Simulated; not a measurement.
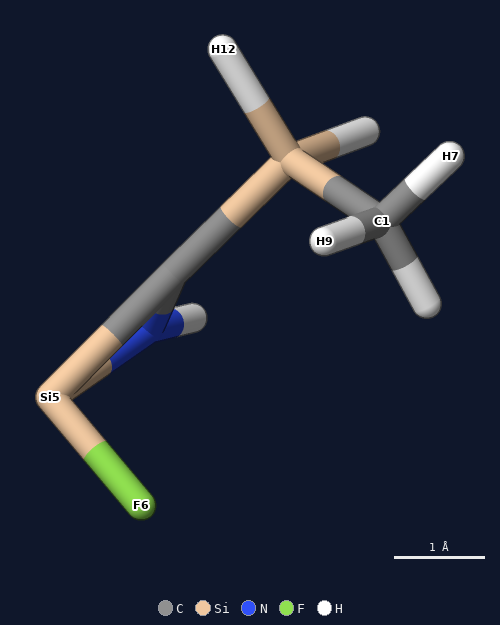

The structure as given in the input (stick view, seen at an oblique angle; atoms are numbered from 1 in the order of the input).

## C2H6FNSi2: single-point calculation

C2H6FNSi2, computed with RKS LC-wPBE/6-31G.

The geometry comes from this level: PBE0-D4/def2-TZVP.

**Input**
```yaml
crystal:
  periodic: [false, false, false]
  atoms:
    - {symbol: C, position_ang: [0.202527, -0.423747, 1.820532]}
    - {symbol: Si, position_ang: [1.105558, -0.179429, 0.209480]}
    - {symbol: C, position_ang: [-0.102846, 0.553447, -1.017662]}
    - {symbol: N, position_ang: [-0.507728, 0.155882, -2.162309]}
    - {symbol: Si, position_ang: [-1.542166, 1.686519, -1.697601]}
    - {symbol: F, position_ang: [-2.781215, 0.916752, -0.946225]}
    - {symbol: H, position_ang: [0.875558, -0.825536, 2.580967]}
    - {symbol: H, position_ang: [-0.630305, -1.118689, 1.695553]}
    - {symbol: H, position_ang: [-0.197926, 0.526619, 2.178790]}
    - {symbol: H, position_ang: [1.657390, -1.461912, -0.317963]}
    - {symbol: H, position_ang: [-0.210693, -0.693871, -2.641726]}
    - {symbol: H, position_ang: [2.208749, 0.808764, 0.332165]}
basis:
  gaussian: {orbitals: 6-31G}
hamiltonian: {xc: {name: LC-wPBE}}
accuracy: high
```

Run as:
```bash
dft run in.yaml --threads 4 --pin off --events-out ev --progress --plain --max-ram 10444MiB
```

**Output**
```
Functional definition: LC-wPBE
  name "LC-wPBE"
  cite "Vydrov & Scuseria, J. Chem. Phys. 125, 234109 (2006) doi:10.1063/1.2409292"
  cite "Heyd & Scuseria, J. Chem. Phys. 120, 7274 (2004) doi:10.1063/1.1668634"
  cite "Ernzerhof & Perdew, J. Chem. Phys. 109, 3313 (1998) doi:10.1063/1.476928"
  cite "Perdew, Burke & Ernzerhof, Phys. Rev. Lett. 77, 3865 (1996) doi:10.1103/PhysRevLett.77.3865"
  parent pbe
  parameter omega = 0.4/bohr
  exchange = pbe_x_sr(omega) + exact_x_lr(omega)
  correlation = pbe_c
1926 factors; integrals over basis functions are off by at most 4.1e-9 eV
637 factors; integrals over basis functions are off by at most 2.1e-9 eV
mean field evaluation 1: about -22115.9080 eV, gradient 4.4e1 eV
mean field evaluation 2: about -22116.8251 eV, gradient 4.3e1 eV
mean field evaluation 4: about -22119.8946 eV, gradient 1.8e0 eV
mean field evaluation 8: about -22119.8906 eV, gradient 2.6e-1 eV
mean field evaluation 16: about -22119.8908 eV, gradient 1.2e-4 eV
mean field -22119.89080302 eV, -812.8909936105 hartree, gradient 6.4e-8 eV, S^2 0.000000; 0 other end points of the search recorded, 0 dependent functions left out
reference -22119.89080302 eV, -812.8909936105 hartree; 31, 31 occupied and 43, 43 virtual orbitals, 1926 factors
Total energy: -22119.89080302 eV, -812.8909936105 hartree
```

**Results in brief**

| quantity | value |
| --- | --- |
| outcome | converged |
| total energy | −22119.8908 eV |
| SCF solution under orbital rotations | stable |
| hardware | 4 threads of Arm Neoverse V2, 23 GiB of memory available, shared host |
| wall time | 3 s (CPU time 11 s) |
| peak memory | 0.27 GiB |
